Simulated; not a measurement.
**Al₂Ru: geometry relaxation (part 1 of 3)**

Al₂Ru (slab, 24 atoms in the cell), computed with DFT PBE, scalar-relativistic, plane waves, PAW, no spin polarisation.

The structure derives from a Materials Project entry. It belongs to a series of runs on one base structure; here: (0 1 1) slab, atoms relaxed. Figures and captions count atoms from 1; the log counts them from 0 in places.

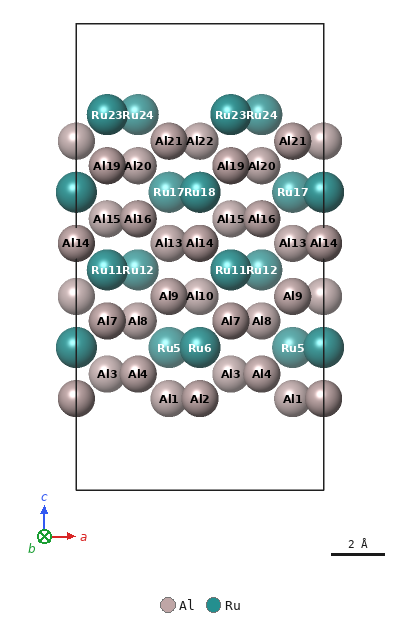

The input geometry (spheres-only view of the 2 × 1 repeat of the cell, with the vacuum cut short, along the b axis; atoms are numbered from 1 in the order of the input). An atom can appear more than once, as a periodic image.

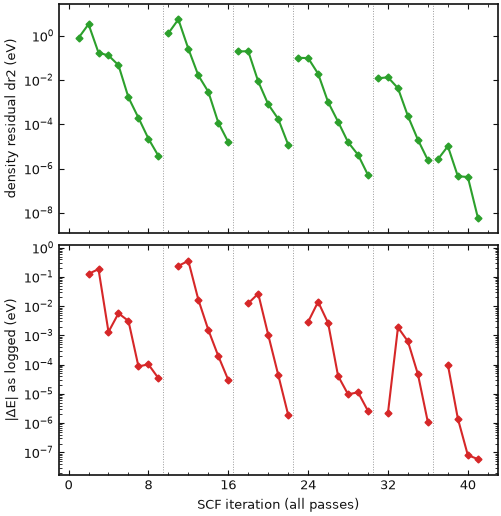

Convergence of the self-consistent field: density residual dr2 and size of the energy change against the SCF iteration. The dotted lines part the SCF passes of the relaxation: geometry steps, rejected trials and re-solves on a re-selected basis. The 6 passes take 5 to 9 iterations each, 41 in all.

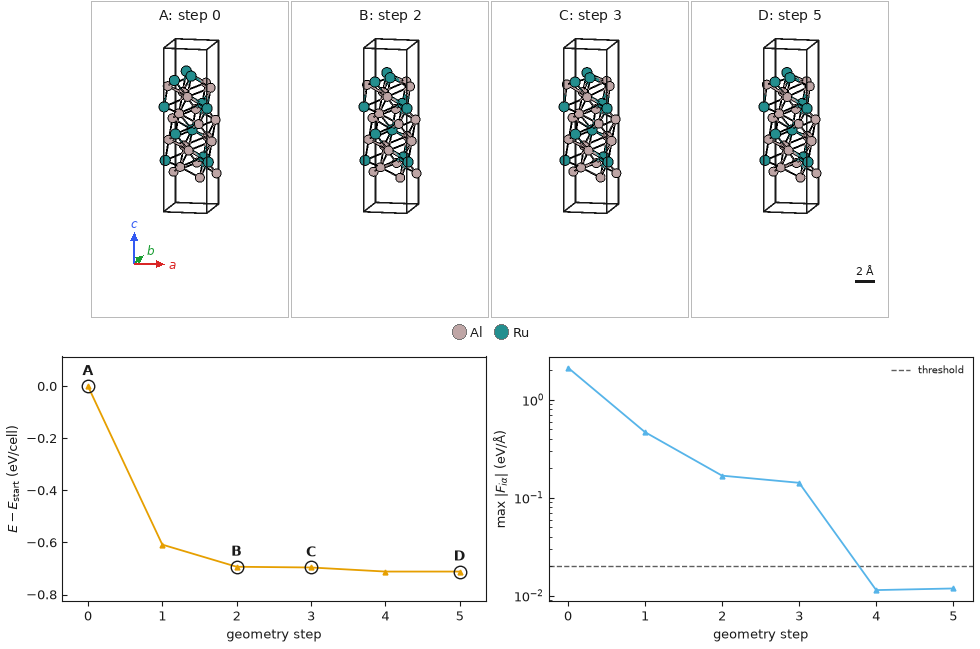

Frames of the relaxation (ball-and-stick view of the cell of the calculation, with the vacuum cut short (origin shifted), seen slightly off an axis) above the curves, on which the letters mark them (the first geometry is step 0 here and step 1 in the log).

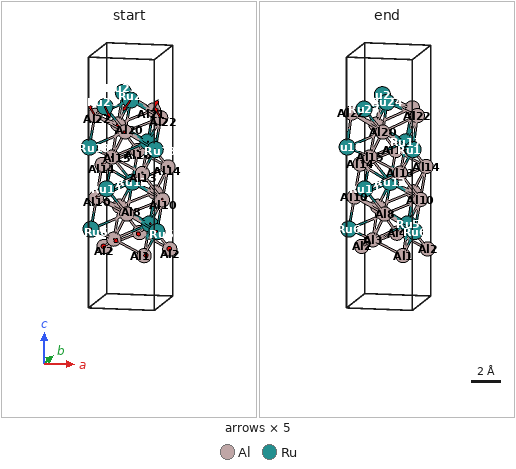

Before (left) and after (right) the relaxation, at one scale (ball-and-stick view of the cell of the calculation, with the vacuum cut short (origin shifted), seen slightly off an axis). The red arrows give the displacements, magnified 5 times. The largest moves, 0.20 Å, are those of Ru23 and Ru24. Largest moves by element: Ru 0.20 Å, Al 0.20 Å. The lattice vectors keep their values. Distances before and after: Al19–Ru24 2.586 → 2.446 Å, Al19–Ru23 2.649 → 2.513 Å, Al21–Ru23 2.740 → 2.613 Å, Al19–Al21 2.689 → 2.811 Å. Among the angles that change: Al21–Ru23–Al22 121.3° → 132.7°, Al21–Ru23–Al21 119.7° → 129.0°, Al20–Ru23–Al21 58.7° → 65.3°. After 5 geometry steps the energy has fallen by 0.712 eV per cell of the calculation. The largest force component goes from 2.1 to 0.012 eV/Å. (Atoms are counted from 1 in the order of the input.)

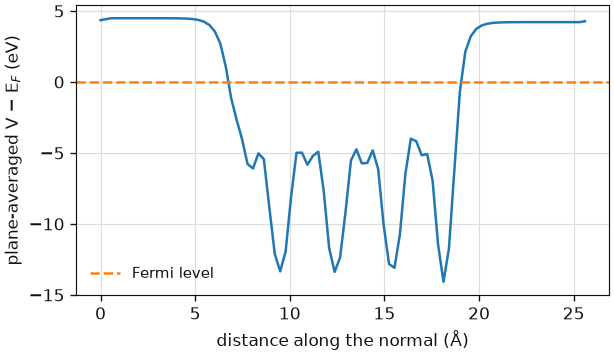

Plane average of the electrostatic potential energy of an electron across the cell, from the Fermi level. The vacuum level lies 4.22 eV above the Fermi level on the upper side and 4.49 eV on the lower.

The input and output of the run follow.

## Input
```yaml
crystal:
  lattice:
    - [4.7381310012, 0.0, 0.0]
    - [0.0, 5.9772340227, 0.0]
    - [0.0, 0.0, 25.8855570868]
  atoms:
    - { symbol: Al, position: [0.75, 0.6551714258, 0.2897368589] }
    - { symbol: Al, position: [0.0, 0.1551714258, 0.2897368589] }
    - { symbol: Al, position: [0.25, 0.7985771501, 0.3260695766] }
    - { symbol: Al, position: [0.5, 0.2985771501, 0.3260695766] }
    - { symbol: Ru, position: [0.75, 0.9537485759, 0.3653832068] }
    - { symbol: Ru, position: [0.0, 0.4537485759, 0.3653832068] }
    - { symbol: Al, position: [0.25, 0.1089200017, 0.404696837] }
    - { symbol: Al, position: [0.5, 0.6089200017, 0.404696837] }
    - { symbol: Al, position: [0.75, 0.252325726, 0.4410295547] }
    - { symbol: Al, position: [0.0, 0.752325726, 0.4410295547] }
    - { symbol: Ru, position: [0.25, 0.4074971518, 0.4803431849] }
    - { symbol: Ru, position: [0.5, 0.9074971518, 0.4803431849] }
    - { symbol: Al, position: [0.75, 0.5626685776, 0.5196568151] }
    - { symbol: Al, position: [0.0, 0.0626685776, 0.5196568151] }
    - { symbol: Al, position: [0.25, 0.7060743019, 0.5559895328] }
    - { symbol: Al, position: [0.5, 0.2060743019, 0.5559895328] }
    - { symbol: Ru, position: [0.75, 0.8612457277, 0.595303163] }
    - { symbol: Ru, position: [0.0, 0.3612457277, 0.595303163] }
    - { symbol: Al, position: [0.25, 0.0164171535, 0.6346167932] }
    - { symbol: Al, position: [0.5, 0.5164171535, 0.6346167932] }
    - { symbol: Al, position: [0.75, 0.1598228778, 0.6709495109] }
    - { symbol: Al, position: [0.0, 0.6598228778, 0.6709495109] }
    - { symbol: Ru, position: [0.25, 0.3149943036, 0.7102631411] }
    - { symbol: Ru, position: [0.5, 0.8149943036, 0.7102631411] }
basis:
  ecutwfc: 420
kpoints:
  mp_grid: { grid: [7, 6, 1] }
hamiltonian:
  xc: pbe
scf:
  occupations: { method: gaussian, width: 0.05 }
output:
  forces: true
  eigenvalues: true
relax:
  adjacent_minimum: "off"
  f_tol: 0.02
  max_steps: 60
efield:
  axis: 3
  dipole_correction: true
  ramp_width: 0.04
```

Run as:
```bash
dft run input.yaml --threads 2 --pin off --max-ram 5120MiB --backend cpu --events-out ev --progress --plain --runs-dir out
```

## The program's output
```
Engine: dft, x86_64-unknown-linux-gnu
Pseudopotentials: kind: paw
Pseudopotential: Al, paw, valence charge 3, recommended cutoff 420 eV (normal), Al.paw
Pseudopotential: Ru, paw, valence charge 16, recommended cutoff 420 eV (normal), Ru.paw
Functional definition: PBE
  parameter kappa = 0.804
  parameter beta = 0.06672455060314922
  exchange = pbe_x(kappa = kappa, mu = beta*pi^2/3)
  correlation = pbe_c(beta = beta)
Crystal: 24 atoms, lattice volume = 733.103 Å³
Basis set: ecut = 420 eV, 14287 PW (Γ), exchange–correlation on 64×80×360 points (8 copies of the dense FFT grid, shifted against one another)
Bands: 112, of which v1, the nominal top of the filled ones, is band 88 counted from 1 (87 counted from 0)
Symmetry: 2 space group operations
Space group: Pc (ITA 7), of the structure as read, at distance tolerance 9.0e-5 Å
k-points: 16 of 42 (time reversal used)
Non-local potential: Al, projectors of the file, l = 0: 2, l = 1: 2, l = 2: 1
Non-local potential: Ru, projectors of the file, l = 0: 3, l = 1: 2, l = 2: 2, l = 3: 1
PAW form: soft (Blöchl's): semilocal exchange-correlation on the pseudo side does not see the compensation charge
PAW one-centre angular grid: Al, 110 points (default); XC on 64 Gauss nodes
PAW one-centre angular grid: Ru, 590 points (default); XC on 64 Gauss nodes
Initial density: superposition of atomic densities (neutral atoms: chi_scale 0, normalization atom), corrected by the library's trained network
Initial wavefunctions: pseudopotential atomic-orbital guess
Functional: x = pbe(κ = 0.804, μ = 0.2195149727645171), c = pbe(β = 0.06672455060314922)
SCF iter   1: F=—  HF=-55635.761414 eV  |F-HF|=—  |Δ(HF+E_count)|=         —  Δρ=5.63e-3  dr2=8.04e-1  ethr=1.77e-3  p=-0.006 e·Å  D=-1.49e-3 V/Å  ΔV_dip=0.04 eV  dr2_dipole=2.71e-1  V_vac-E_F(+/−)=4.22/4.19 eV  ⟨swp⟩=8.7  Hψ=8887  notcnv=0  defer=57
efield: sawtooth ramp at fractional position 0.9800 (placed from the atoms, in the widest stretch of the axis that holds none; the zero of the levels goes with the place), width 0.0400; the density the first Hamiltonian is built on has a dipole p = -0.006 e·Å; the dipole correction subtracts the counter field D = -1.49e-3 V/Å, which shifts the + side's vacuum level by +0.04 eV against the − side's; the planar-averaged density in the ramp window peaks in size at 3.6e-5 e/Å³
preconditioner: auto → LDOS  [metal: Δε(μ)=0.031 eV  Ē_g=5.545 eV  σ=0.050 eV  W_gap=0.33  n_scr=122 (ndim 8)  ℏωp=14.5 eV  f_vac=0.449  D(μ)=4.53/eV (n_scr^D=10)  β→1.0]
SCF iter   2: F=—  HF=-55635.889185 eV  |F-HF|=—  |Δ(HF+E_count)|=   1.28e-1  Δρ=7.43e-3  dr2=3.33e0  ethr=4.57e-4  p=0.101 e·Å  D=2.50e-2 V/Å  ΔV_dip=-0.65 eV  dr2_dipole=1.30e-1  V_vac-E_F(+/−)=4.00/4.65 eV  ⟨swp⟩=2.9  Hψ=2649  notcnv=0  defer=260  recentre
SCF iter   3: F=—  HF=-55635.705645 eV  |F-HF|=—  |Δ(HF+E_count)|=   1.84e-1  Δρ=2.73e-3  dr2=1.72e-1  ethr=4.57e-4  p=0.037 e·Å  D=9.22e-3 V/Å  ΔV_dip=-0.24 eV  dr2_dipole=8.77e-2  V_vac-E_F(+/−)=4.14/4.38 eV  ⟨swp⟩=2.8  Hψ=2366  notcnv=0  defer=260
SCF iter   4: F=—  HF=-55635.704328 eV  |F-HF|=—  |Δ(HF+E_count)|=   1.32e-3  Δρ=1.99e-3  dr2=1.29e-1  ethr=9.75e-5  p=0.074 e·Å  D=1.82e-2 V/Å  ΔV_dip=-0.47 eV  dr2_dipole=3.31e-4  V_vac-E_F(+/−)=3.98/4.45 eV  ⟨swp⟩=1.9  Hψ=2291  notcnv=0  defer=264
SCF iter   5: F=—  HF=-55635.698640 eV  |F-HF|=—  |Δ(HF+E_count)|=   5.69e-3  Δρ=1.41e-3  dr2=4.70e-2  ethr=7.36e-5  p=0.071 e·Å  D=1.75e-2 V/Å  ΔV_dip=-0.45 eV  dr2_dipole=1.07e-3  V_vac-E_F(+/−)=4.01/4.46 eV  ⟨swp⟩=2.1  Hψ=2274  notcnv=0  defer=264
SCF iter   6: F=—  HF=-55635.695508 eV  |F-HF|=—  |Δ(HF+E_count)|=   3.13e-3  Δρ=3.18e-4  dr2=1.63e-3  ethr=2.67e-5  p=0.074 e·Å  D=1.82e-2 V/Å  ΔV_dip=-0.47 eV  dr2_dipole=3.86e-4  V_vac-E_F(+/−)=4.00/4.47 eV  ⟨swp⟩=2.0  Hψ=2128  notcnv=0  defer=264
SCF iter   7: F=—  HF=-55635.695421 eV  |F-HF|=—  |Δ(HF+E_count)|=   8.71e-5  Δρ=1.37e-4  dr2=1.97e-4  ethr=9.28e-7  p=0.076 e·Å  D=1.87e-2 V/Å  ΔV_dip=-0.48 eV  dr2_dipole=2.50e-5  V_vac-E_F(+/−)=3.98/4.47 eV  ⟨swp⟩=2.0  Hψ=2553  notcnv=0  defer=261
SCF iter   8: F=—  HF=-55635.695523 eV  |F-HF|=—  |Δ(HF+E_count)|=   1.02e-4  Δρ=5.41e-5  dr2=2.25e-5  ethr=1.12e-7  p=0.077 e·Å  D=1.89e-2 V/Å  ΔV_dip=-0.49 eV  dr2_dipole=3.14e-7  V_vac-E_F(+/−)=3.98/4.47 eV  ⟨swp⟩=2.3  Hψ=2436  notcnv=0  defer=261
SCF iter   9: F=-55635.695563 eV  HF=-55635.695558 eV  |F-HF|=4.88e-6  |Δ(HF+E_count)|=   3.44e-5  Δρ=2.51e-5  dr2=3.75e-6  ethr=5.68e-9  p=0.077 e·Å  D=1.90e-2 V/Å  ΔV_dip=-0.49 eV  dr2_dipole=4.08e-9  V_vac-E_F(+/−)=3.98/4.47 eV  ⟨swp⟩=20.2  Hψ=10418  notcnv=0
SCF 1 converged in 9 iterations: F = -55635.695563 eV  dr2 = 3.75e-6
  greatest PAW one-centre occupation: 0.999 electrons in one spin orbital (limit 2), on the Ru atom at site 23 (counted from 0), in its partial waves of l = 0
relax step   1: F+E_penalty+E_count = -55635.69556258 eV  Δ(F+E_penalty+E_count) = +0.000e0 eV  max|allowed force component| = 2.138e0 eV/Å  Δτ_max = 0.0000 Å  (9 SCF iters, dr2 threshold 1.00e-5 eV, accepted)
Initial density: handed on by an earlier stage of this run
Initial wavefunctions: those handed on with the density
iter 1 solved again at ethr=7.31e-4 eV; its pass at ethr=3.10e-3 eV (dr2=1.29e0 eV) is discarded
SCF iter   1: F=—  HF=-55636.435839 eV  |F-HF|=—  |Δ(HF+E_count)|=         —  Δρ=1.11e-2  dr2=1.30e0  ethr=7.31e-4  p=0.077 e·Å  D=1.90e-2 V/Å  ΔV_dip=-0.49 eV  dr2_dipole=6.09e-2  V_vac-E_F(+/−)=4.07/4.57 eV  ⟨swp⟩=1.8  Hψ=5945  notcnv=0  defer=255
efield: sawtooth ramp at fractional position 0.9800 (handed on by an earlier solve), width 0.0400; the density the first Hamiltonian is built on has a dipole p = 0.077 e·Å; the dipole correction subtracts the counter field D = 1.90e-2 V/Å, which shifts the + side's vacuum level by -0.49 eV against the − side's; the planar-averaged density in the ramp window peaks in size at 8.5e-7 e/Å³
preconditioner: auto → LDOS  [metal: Δε(μ)=0.051 eV  Ē_g=5.628 eV  σ=0.050 eV  W_gap=0.47  n_scr=122 (ndim 8)  ℏωp=14.5 eV  f_vac=0.455  D(μ)=6.97/eV (n_scr^D=24)  β→1.0]
SCF iter   2: F=—  HF=-55636.675384 eV  |F-HF|=—  |Δ(HF+E_count)|=   2.40e-1  Δρ=1.15e-2  dr2=5.51e0  ethr=7.31e-4  p=0.106 e·Å  D=2.62e-2 V/Å  ΔV_dip=-0.68 eV  dr2_dipole=6.87e-3  V_vac-E_F(+/−)=3.77/4.45 eV  ⟨swp⟩=3.2  Hψ=3359  notcnv=0  defer=255  recentre
SCF iter   3: F=—  HF=-55636.322400 eV  |F-HF|=—  |Δ(HF+E_count)|=   3.53e-1  Δρ=4.77e-3  dr2=2.58e-1  ethr=7.31e-4  p=0.067 e·Å  D=1.66e-2 V/Å  ΔV_dip=-0.43 eV  dr2_dipole=1.50e-2  V_vac-E_F(+/−)=4.10/4.53 eV  ⟨swp⟩=2.9  Hψ=2820  notcnv=0  defer=259
SCF iter   4: F=—  HF=-55636.305614 eV  |F-HF|=—  |Δ(HF+E_count)|=   1.68e-2  Δρ=9.92e-4  dr2=1.62e-2  ethr=1.47e-4  p=0.051 e·Å  D=1.27e-2 V/Å  ΔV_dip=-0.33 eV  dr2_dipole=4.08e-4  V_vac-E_F(+/−)=4.17/4.49 eV  ⟨swp⟩=2.2  Hψ=2611  notcnv=0  defer=263
SCF iter   5: F=—  HF=-55636.304064 eV  |F-HF|=—  |Δ(HF+E_count)|=   1.55e-3  Δρ=4.70e-4  dr2=2.96e-3  ethr=9.23e-6  p=0.051 e·Å  D=1.26e-2 V/Å  ΔV_dip=-0.33 eV  dr2_dipole=6.47e-6  V_vac-E_F(+/−)=4.17/4.49 eV  ⟨swp⟩=2.1  Hψ=2664  notcnv=0  defer=264
SCF iter   6: F=—  HF=-55636.303867 eV  |F-HF|=—  |Δ(HF+E_count)|=   1.97e-4  Δρ=1.10e-4  dr2=1.19e-4  ethr=1.68e-6  p=0.050 e·Å  D=1.24e-2 V/Å  ΔV_dip=-0.32 eV  dr2_dipole=1.11e-6  V_vac-E_F(+/−)=4.17/4.49 eV  ⟨swp⟩=2.1  Hψ=2296  notcnv=0  defer=264
SCF iter   7: F=-55636.303908 eV  HF=-55636.303897 eV  |F-HF|=1.13e-5  |Δ(HF+E_count)|=   2.99e-5  Δρ=4.30e-5  dr2=1.58e-5  ethr=5.68e-8  p=0.049 e·Å  D=1.22e-2 V/Å  ΔV_dip=-0.32 eV  dr2_dipole=3.46e-8  V_vac-E_F(+/−)=4.17/4.49 eV  ⟨swp⟩=16.0  Hψ=10617  notcnv=0
SCF 2 converged in 7 iterations: F = -55636.303908 eV  dr2 = 1.58e-5
relax step   2: F+E_penalty+E_count = -55636.30390804 eV  Δ(F+E_penalty+E_count) = -6.083e-1 eV  max|allowed force component| = 4.689e-1 eV/Å  Δτ_max = 0.1949 Å  (7 SCF iters, dr2 threshold 1.00e-4 eV, accepted)
```

The PBE relaxation behind this (24 atoms in its input) needed 13 min of wall time on 2 threads of Intel Xeon at 2.5 GHz (Skylake/Cascade Lake), with a peak memory of 1.8 GiB. The host was shared, and the program was a development build.
